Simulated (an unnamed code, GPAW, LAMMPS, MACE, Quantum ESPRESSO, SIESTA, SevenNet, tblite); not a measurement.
## Liquid 62SiO2-17Al2O3-10MgO-10Na2O (mol %) at 2000 K (94 atoms) in SIESTA

How do the settings of SIESTA change the result for liquid 62SiO2-17Al2O3-10MgO-10Na2O (mol %) at 2000 K (94 atoms)? A plane-wave run serves as the yardstick.

Program: SIESTA 5.4.2. Level of theory: the method is named at each step. Results are calculated unless marked as measured.

### 1. The starting structure

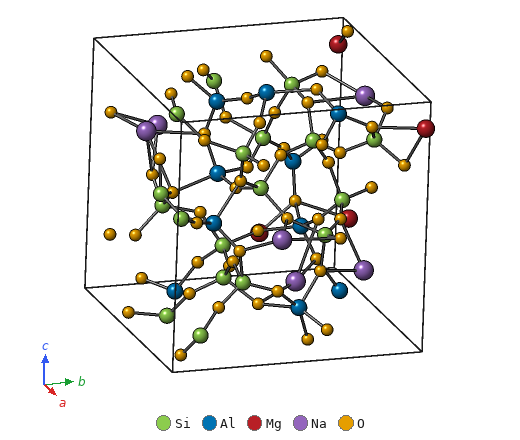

The starting structure, seen slightly off an axis (silicon green, aluminium blue, magnesium red, sodium purple, oxygen orange). Bonds to atoms that aren't drawn are left out. Some periodic images of atoms are drawn too.

The cell holds 94 atoms: 18 Si, 10 Al, 3 Mg, 6 Na and 57 O. Its edges and angles: a = 11.041 Å, b = 11.041 Å, c = 11.041 Å, α = 90.0°, β = 90.0°, γ = 90.0°. 94 atoms (18 Si, 10 Al, 3 Mg, 6 Na, 57 O) placed at random at 2.51 g/cm³, melted at 4000 K for 10 ps at fixed volume with the Morse and Coulomb pair potential with partial charges (Pedone, Malavasi, Menziani, Cormack and Segre, J. Phys. Chem. B 110, 11780 (2006)). Snapshot at the end of a hold of 10 ps at 2000 K and zero pressure.

The yardstick, on the same geometry:

- method: Kohn-Sham DFT, PBE, PAW, plane waves (unnamed code); cutoff 420 eV, Γ point, fermi-dirac smearing of 0.05 eV; PAW set soft_2
- r.m.s. force component: 2.18 eV/Å
- longest force: 9.468 eV/Å
- pressure: 4.055 GPa
- gap (highest filled to lowest empty level): 1.459 eV
- SCF cycles: 10
- time: 16 s on 4 threads of Arm Neoverse V2, shared host
- CPU time: 63 s

### 2. PBE, DZP, shift 0.01 Ry, mesh 500 Ry

Method: Kohn-Sham DFT, PBE, PseudoDojo 0.4.1 norm-conserving pseudopotentials (converted to PSML), numerical atomic orbitals (DZP), diagonalisation.

The .psml files are PseudoDojo norm-conserving potentials that we converted to this format, checked against plane waves on the same files for H, C, O, Si, Ge and Ca alone.

input.fdf reads:

```
SystemLabel cell
NumberOfAtoms 94
NumberOfSpecies 5
%block ChemicalSpeciesLabel
  1 14 Si
  2 13 Al
  3 12 Mg
  4 11 Na
  5 8 O
%endblock ChemicalSpeciesLabel
LatticeConstant 1.0 Ang
%block LatticeVectors
  11.04071 0.00000 0.00000
  0.00000 11.04071 0.00000
  0.00000 0.00000 11.04071
%endblock LatticeVectors
PAO.BasisSize DZP
PAO.EnergyShift 0.01 Ry
XC.Functional GGA
XC.Authors PBE
MeshCutoff 500 Ry
%block kgrid_Monkhorst_Pack
  1 0 0 0.0
  0 1 0 0.0
  0 0 1 0.0
%endblock kgrid_Monkhorst_Pack
SolutionMethod diagon
OccupationFunction FD
ElectronicTemperature 580 K
SCF.Mixer.Method Pulay
SCF.Mixer.Weight 0.15
SCF.Mixer.History 8
SCF.Mix Hamiltonian
MaxSCFIterations 300
SCF.DM.Tolerance 1e-04
SCF.H.Tolerance 1.0e-3 eV
WriteForces T
Write.HirshfeldPop T
Write.VoronoiPop T
Write.DM F
Write.H F
XML.Write F
AtomicCoordinatesFormat Fractional
%block AtomicCoordinatesAndAtomicSpecies
  0.56169 0.35144 0.20328 1
  0.80324 0.84916 0.79516 1
  0.80485 0.66512 0.42893 1
  0.94367 0.12782 0.11773 1
  0.81370 0.32082 0.78614 1
  0.64653 0.45669 0.58043 1
  0.26874 0.20194 0.40542 1
  0.54837 0.82195 0.46995 1
  0.22752 0.61111 0.62685 1
  0.06165 0.46678 0.81130 1
  0.58699 0.68230 0.73198 1
  0.97602 0.02161 0.60487 1
  0.45782 0.16724 0.03004 1
  0.29838 0.43918 0.23488 1
  0.72879 0.07868 0.93584 1
  0.82016 0.33524 0.27114 1
  0.51647 0.10362 0.54253 1
  0.35169 0.67436 0.87658 1
  0.30886 0.74705 0.29117 2
  0.91894 0.65919 0.95323 2
  0.38563 0.37676 0.55783 2
  0.81512 0.56602 0.15031 2
  0.29291 0.91782 0.01327 2
  0.39592 0.35922 0.85129 2
  0.78260 0.22314 0.50497 2
  0.65562 0.46356 0.96570 2
  0.07058 0.79254 0.46582 2
  0.15022 0.30752 0.01313 2
  0.99685 0.98434 0.89321 3
  0.10166 0.65650 0.20109 3
  0.15854 0.99271 0.25016 3
  0.97672 0.43007 0.48756 4
  0.51544 0.65868 0.14658 4
  0.26598 0.12733 0.70725 4
  0.05457 0.24832 0.65049 4
  0.70278 0.86227 0.23707 4
  0.47978 0.92351 0.85491 4
  0.71726 0.92840 0.88624 5
  0.25998 0.59311 0.26799 5
  0.66217 0.34980 0.30063 5
  0.89068 0.11586 0.55156 5
  0.65277 0.14705 0.48903 5
  0.60436 0.54825 0.69096 5
  0.28720 0.09077 0.30165 5
  0.87907 0.45528 0.24628 5
  0.02449 0.08424 0.21623 5
  0.60042 0.09942 0.97142 5
  0.40438 0.19061 0.50306 5
  0.29782 0.62923 0.75119 5
  0.47038 0.75673 0.37248 5
  0.52239 0.09155 0.68560 5
  0.14407 0.39186 0.88927 5
  0.76363 0.40048 0.88562 5
  0.84479 0.23279 0.18837 5
  0.03411 0.21418 0.03322 5
  0.33284 0.51443 0.55412 5
[... 34 atom lines left out ...]
  0.37166 0.24668 0.95221 5
  0.30838 0.80954 0.90469 5
  0.51884 0.43594 0.89904 5
  0.93747 0.67862 0.45952 5
%endblock AtomicCoordinatesAndAtomicSpecies
```

On the command line:

```console
> OMP_NUM_THREADS=1 mpirun -np 2 siesta < input.fdf > output.txt
```

Output:

```text
Version         : 5.4.2
reinit: System Name:
reinit: System Label: cell
initatom: Reading input for the pseudopotentials and atomic orbitals ----------
Species number:   1 Atomic number:   14 Label: Si
Species number:   2 Atomic number:   13 Label: Al
Species number:   3 Atomic number:   12 Label: Mg
Species number:   4 Atomic number:   11 Label: Na
Species number:   5 Atomic number:    8 Label: O
Ground state valence configuration (from tables):   3s02  3p02  3d00  4f00
Ground state valence configuration (from tables):   3s02  3p01  3d00  4f00
Ground state valence configuration (from tables):   3s02  3p00  3d00  4f00
Ground state valence configuration (from tables):   3s01  3p00  3d00  4f00
Ground state valence configuration (from tables):   2s02  2p04  3d00  4f00
---- Processing specs for species: Si
GGA--PBE XC_GGA_X_PBE--XC_GGA_C_PBE pb
---- Processing specs for species: Al
GGA--PBE XC_GGA_X_PBE--XC_GGA_C_PBE pb
---- Processing specs for species: Mg
GGA--PBE XC_GGA_X_PBE--XC_GGA_C_PBE pb
Semicore shell(s) with  8 electrons included in the valence for Mg
---- Processing specs for species: Na
GGA--PBE XC_GGA_X_PBE--XC_GGA_C_PBE pb
Semicore shell(s) with  8 electrons included in the valence for Na
---- Processing specs for species: O
GGA--PBE XC_GGA_X_PBE--XC_GGA_C_PBE pb
Semicore shell(s): 2s 2p
Fallback to non-perturbative polarization scheme for Mg
Please see the manual if this is not desired in principle
Semicore shell(s): 2s 2p
Fallback to non-perturbative polarization scheme for Na
Please see the manual if this is not desired in principle
Si pseudopotential only contains V_ls up to l=2 -- lmxkb reset.
Al pseudopotential only contains V_ls up to l=2 -- lmxkb reset.
Mg pseudopotential only contains V_ls up to l=1 -- lmxkb reset.
Na pseudopotential only contains V_ls up to l=1 -- lmxkb reset.
O pseudopotential only contains V_ls up to l=2 -- lmxkb reset.
Using PAO.SplitTailNorm
%block ChemicalSpeciesLabel
[... lines left out ...]
Total number of electrons:   528.000000
[... lines left out ...]
outcell: Cell angles (23,13,12) (deg):     90.0000     90.0000     90.0000
outcell: Cell volume (Ang**3)        :   1345.8325
Gamma-point calculation with multiply-connected orbital pairs
Folding of H and S implicitly performed
Gamma-point calculation with multiply-connected orbital pairs
Folding of H and S implicitly performed
new_DM -- step:     1
Initializing Density Matrix...
Attempting to read DM from file... Failed...
DM filled with atomic data:
InitMesh: MESH = 150 x 150 x 150 = 3375000
InitMesh: Mesh cutoff (required, used) =   500.000   510.141 Ry
stepf: Fermi-Dirac step function
        iscf     Eharris(eV)        E_KS(eV)     FreeEng(eV)     dDmax    Ef(eV) dHmax(eV)
   scf:    1   -40482.444296   -40642.029612   -40642.029612  1.803636 -5.952014 13.960082
   scf:    2   -40732.454703   -40691.034084   -40691.034084  0.106490 -5.162851  8.332923
   scf:    3   -40727.271509   -40720.094809   -40720.094810  0.175797 -4.507616  3.007604
[...]
scf:   12   -40720.898256   -40720.898254   -40720.898259  0.000146 -4.499317  0.000730
   scf:   13   -40720.898254   -40720.898254   -40720.898259  0.000027 -4.499274  0.000746
SCF Convergence by DM+H criterion
max |DM_out - DM_in|         :     0.0000272534
max |H_out - H_in|      (eV) :     0.0007462302
SCF cycle converged after 13 iterations
Using DM_out to compute the final energy and forces
siesta: E_KS(eV) =           -40720.8983
siesta: E_KS - E_eggbox =    -40720.8983
siesta: Atomic forces (eV/Ang):
     1    1.726500    3.051123   -1.981909
     2    2.086031   -0.301094   -0.798936
     3   -8.444027   -1.040702   -3.459585
[...]
93    0.165052    0.272914    0.927649
    94    4.783154    1.288750    1.328445
----------------------------------------
   Tot   -0.022845    0.013656   -0.042108
----------------------------------------
   Max    8.524096
   Res    2.322314    sqrt( Sum f_i^2 / 3N )
----------------------------------------
   Max    8.524096    constrained
Stress tensor Voigt[x,y,z,yz,xz,xy] (kbar):      -57.12      -56.49      -75.19       -6.83        3.34       17.52
(Free)E + p*V (eV/cell)   -40668.0353
Target enthalpy (eV/cell)   -40720.8983
siesta: Program's energy decomposition (eV):
siesta: Ebs     =     -9357.917288
siesta: Eions   =     57158.585090
siesta: Ena     =      7575.555300
siesta: Ekin    =     25993.922508
siesta: Enl     =     -7722.491710
siesta: DEna    =       -20.403253
siesta: DUscf   =        41.945472
siesta: Ex      =     -8807.032095
siesta: Ec      =      -623.809385
siesta: Exc     =     -9430.841480
siesta: Eharris =    -40720.898254
siesta: Etot    =    -40720.898254
siesta: FreeEng =    -40720.898259
siesta: Final energy (eV):
siesta:  Band Struct. =   -9357.917288
siesta:       Kinetic =   25993.922508
siesta:       Hartree =   16547.587820
siesta:         Exch. =   -8807.032095
siesta:         Corr. =    -623.809385
siesta:   Exch.-corr. =   -9430.841480
siesta:  Ion-electron =  -57654.021316
siesta:       Ion-ion =  -16177.545785
siesta:         Total =  -40720.898254
siesta:         Fermi =      -4.499274
siesta: Stress tensor (static) (eV/Ang**3):
siesta:    -0.035649    0.010933    0.002087
siesta:     0.010933   -0.035260   -0.004263
siesta:     0.002087   -0.004263   -0.046928
siesta: Cell volume =       1345.832489 Ang**3
siesta: Pressure (static):
siesta:                Solid            Molecule  Units
siesta:           0.00042780          0.00027917  Ry/Bohr**3
siesta:           0.03927899          0.02563227  eV/Ang**3
siesta:          62.93187810         41.06742781  kBar
    Orbital volume contribution        =          45.967116 eV
    (Free)E + p_basis*V_orbitals       =      -40674.931144 eV
    (Free)Eharris+ p_basis*V_orbitals  =      -40674.931144 eV
Hirshfeld Atomic Populations:
Atom #   charge [q] valence [e]  Species
     1     0.485012    3.514988  Si
     2     0.390543    3.609457  Si
     3     0.425442    3.574558  Si
[...]
19     0.413121    2.586879  Al
    20     0.327602    2.672398  Al
    21     0.349166    2.650834  Al
[...]
29     0.509513    9.490487  Mg
    30     0.642019    9.357981  Mg
    31     0.535450    9.464550  Mg
    32     0.340583    8.659417  Na
    33     0.344233    8.655767  Na
    34     0.293506    8.706494  Na
[...]
38    -0.215219    6.215219  O
    39    -0.232964    6.232964  O
    40    -0.221389    6.221389  O
[...]
--------------------
 Total     0.000001
Voronoi Atomic Populations:
Atom #   charge [q] valence [e]  Species
[...]
17     0.455592    3.544408  Si
    18     0.433998    3.566002  Si
[...]
27     0.416507    2.583493  Al
    28     0.556720    2.443280  Al
    29     0.583922    9.416078  Mg
    30     0.690978    9.309022  Mg
    31     0.616298    9.383702  Mg
[...]
36     0.480210    8.519790  Na
    37     0.279295    8.720705  Na
[...]
93    -0.404790    6.404790  O
    94    -0.267912    6.267912  O
--------------------
 Total     0.000001
```

Banners, paths, timers and routine set-up lines are dropped from the logs unmarked, and long logs keep their key lines alone; longer cuts are marked.

Compared with the plane-wave run:

* r.m.s. force component: 2.322 eV/Å
* r.m.s. difference of force components: 241.7 meV/Å
* longest difference of force vectors: 947.2 meV/Å
* force difference over r.m.s. force: 11.09 %
* slope of forces against the reference's: 1.061
* correlation of force components: 0.9962
* gap (highest filled to lowest empty level): 1.326 eV
* gap difference: -0.1326 eV
* pressure: 6.293 GPa
* pressure difference: 2.239 GPa

Length of the force difference by element (eV/Å):

| element | atoms | mean | most |
| --- | --- | --- | --- |
| Al | 10 | 0.48 | 0.95 |
| Mg | 3 | 0.20 | 0.22 |
| Na | 6 | 0.10 | 0.14 |
| O | 57 | 0.41 | 0.84 |
| Si | 18 | 0.32 | 0.53 |

Levels nearest the highest filled one (eV from it): -1.63, -1.57, -1.55, -1.51, -1.46, -1.43, -1.32, -1.04, -0.62, -0.39, -0.13, 0.00, 1.33, 2.35, 2.56, 3.02, 3.24, 3.44, 3.55, 3.74, 4.00, 4.02, 4.13, 4.24.

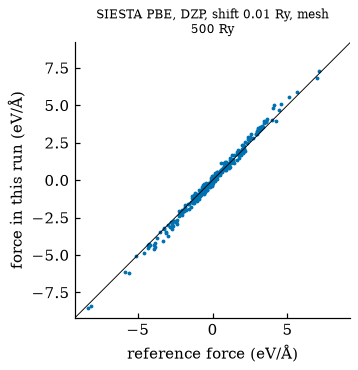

Force components against those of the reference; the line marks equality.

The surroundings of Si18, picked at random, nearest first, numbered as they follow in the input and with coordinates relative to it.

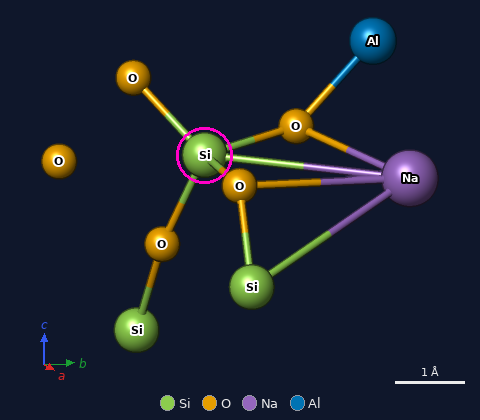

The atoms of the table, within 3.2 Å (arrows a, b, c point along x, y, z); some may hide others; the central atom is ringed.

| atom | x | y | z | distance (Å) | Hirshfeld charge (e) | Fx | Fy | Fz (eV/Å) |
| --- | --- | --- | --- | --- | --- | --- | --- | --- |
| Si18 | 0.00 | 0.00 | 0.00 | 0.00 | 0.32 | -1.06 | -1.12 | 1.86 |
| O49 | -0.59 | -0.50 | -1.38 | 1.59 | -0.21 | 0.28 | 0.80 | -1.44 |
| O92 | -0.48 | 1.49 | 0.31 | 1.60 | -0.27 | 1.27 | 2.29 | -1.05 |
| O68 | -0.82 | -0.88 | 1.06 | 1.60 | -0.40 | 1.35 | -1.24 | 1.24 |
| O90 | 1.69 | 0.12 | -0.23 | 1.71 | -0.19 | 0.48 | 0.72 | 0.50 |
| Si11 | 2.60 | 0.09 | -1.60 | 3.05 | 0.41 | 0.86 | 1.94 | -0.96 |
| Na37 | 1.41 | 2.75 | -0.24 | 3.10 | 0.27 | 1.07 | 0.55 | -1.15 |
| Al23 | -0.65 | 2.69 | 1.51 | 3.15 | 0.31 | -1.78 | -0.95 | 2.32 |
| Si9 | -1.37 | -0.70 | -2.76 | 3.16 | 0.43 | 4.04 | -8.52 | 1.95 |
| O93 | 1.85 | -2.63 | 0.25 | 3.22 | -0.33 | 0.17 | 0.27 | 0.93 |

Forces lie 11 % from the reference's.

### 3. PBE, SZP, shift 0.01 Ry, mesh 500 Ry

Method: Kohn-Sham DFT, PBE, PseudoDojo 0.4.1 norm-conserving pseudopotentials (converted to PSML), numerical atomic orbitals (SZP), diagonalisation.

input.fdf: that of step 2 with these lines changed.

```diff
@@ -16,3 +16,3 @@
 %endblock LatticeVectors
-PAO.BasisSize DZP
+PAO.BasisSize SZP
 PAO.EnergyShift 0.01 Ry
```

Output:

```text
Version         : 5.4.2
reinit: System Name:
reinit: System Label: cell
initatom: Reading input for the pseudopotentials and atomic orbitals ----------
Species number:   1 Atomic number:   14 Label: Si
Species number:   2 Atomic number:   13 Label: Al
Species number:   3 Atomic number:   12 Label: Mg
Species number:   4 Atomic number:   11 Label: Na
Species number:   5 Atomic number:    8 Label: O
Ground state valence configuration (from tables):   3s02  3p02  3d00  4f00
Ground state valence configuration (from tables):   3s02  3p01  3d00  4f00
Ground state valence configuration (from tables):   3s02  3p00  3d00  4f00
Ground state valence configuration (from tables):   3s01  3p00  3d00  4f00
Ground state valence configuration (from tables):   2s02  2p04  3d00  4f00
[... lines left out ...]
stepf: Fermi-Dirac step function
        iscf     Eharris(eV)        E_KS(eV)     FreeEng(eV)     dDmax    Ef(eV) dHmax(eV)
[... lines left out ...]
SCF Convergence by DM+H criterion
[... lines left out ...]
SCF cycle converged after 12 iterations
[... lines left out ...]
   Max    9.600694
[... lines left out ...]
   Max    9.600694    constrained
Stress tensor Voigt[x,y,z,yz,xz,xy] (kbar):     -100.43      -96.57     -113.07       -6.95        0.68       19.60
[... lines left out ...]
siesta: FreeEng =    -40696.312850
[... lines left out ...]
siesta:         Fermi =      -4.365815
siesta: Stress tensor (static) (eV/Ang**3):
siesta:    -0.062686    0.012234    0.000425
siesta:     0.012234   -0.060272   -0.004340
siesta:     0.000425   -0.004340   -0.070573
siesta: Cell volume =       1345.832489 Ang**3
siesta: Pressure (static):
siesta:                Solid            Molecule  Units
siesta:           0.00070261          0.00047659  Ry/Bohr**3
siesta:           0.06451037          0.04375824  eV/Ang**3
siesta:         103.35701313         70.10843380  kBar
    Orbital volume contribution        =          38.037628 eV
    (Free)E + p_basis*V_orbitals       =      -40658.275222 eV
    (Free)Eharris+ p_basis*V_orbitals  =      -40658.275224 eV
Hirshfeld Atomic Populations:
Atom #   charge [q] valence [e]  Species
     1     0.493162    3.506838  Si
     2     0.397729    3.602271  Si
     3     0.434660    3.565340  Si
[...]
19     0.420597    2.579403  Al
    20     0.330872    2.669128  Al
    21     0.352053    2.647947  Al
[...]
29     0.526385    9.473615  Mg
    30     0.653296    9.346704  Mg
    31     0.544648    9.455352  Mg
    32     0.344940    8.655060  Na
    33     0.347070    8.652930  Na
    34     0.294865    8.705135  Na
[...]
38    -0.221860    6.221860  O
    39    -0.235526    6.235526  O
    40    -0.226195    6.226195  O
[...]
--------------------
 Total    -0.000003
Voronoi Atomic Populations:
Atom #   charge [q] valence [e]  Species
[...]
17     0.507617    3.492383  Si
    18     0.484677    3.515323  Si
[...]
27     0.443865    2.556135  Al
    28     0.590381    2.409619  Al
    29     0.598607    9.401393  Mg
    30     0.699523    9.300477  Mg
    31     0.620982    9.379018  Mg
[...]
36     0.488731    8.511269  Na
    37     0.287931    8.712069  Na
[...]
93    -0.422835    6.422835  O
    94    -0.296178    6.296178  O
--------------------
 Total    -0.000003
```

Numbers from this run, and their distance from the reference:

```
r.m.s. force component                           : 2.626 eV/Å
r.m.s. difference of force components            : 574.6 meV/Å
longest difference of force vectors              : 2012 meV/Å
force difference over r.m.s. force               : 26.36 %
slope of forces against the reference's          : 1.191
correlation of force components                  : 0.9885
gap (highest filled to lowest empty level) : 1.239 eV
gap difference                                   : -0.2204 eV
pressure                                         : 10.34 GPa
pressure difference                              : 6.281 GPa
```

This is a coarse setting, run to see what it loses.

Against the first run (11 %), the force difference from the reference is 26 %, with 837 basis functions against 1186: the smaller basis costs accuracy.

(Part 1 of 2 ends here.)

[Also dropped from logs without a mark: logging warnings of Python, and SIESTA's first energy breakdown and zero terms.]

[Logs are printed without paths, hosts, clocks, repeated set-up lines and the standing remarks that a program may print on its own settings, such as how far it seeks lower states.]

[Hosts, paths, dates, database ids (printed as entryN), source tags and the programs' standing remarks are cut or masked in the printed files.]

[This study's Quantum ESPRESSO runs used version 7.5.]
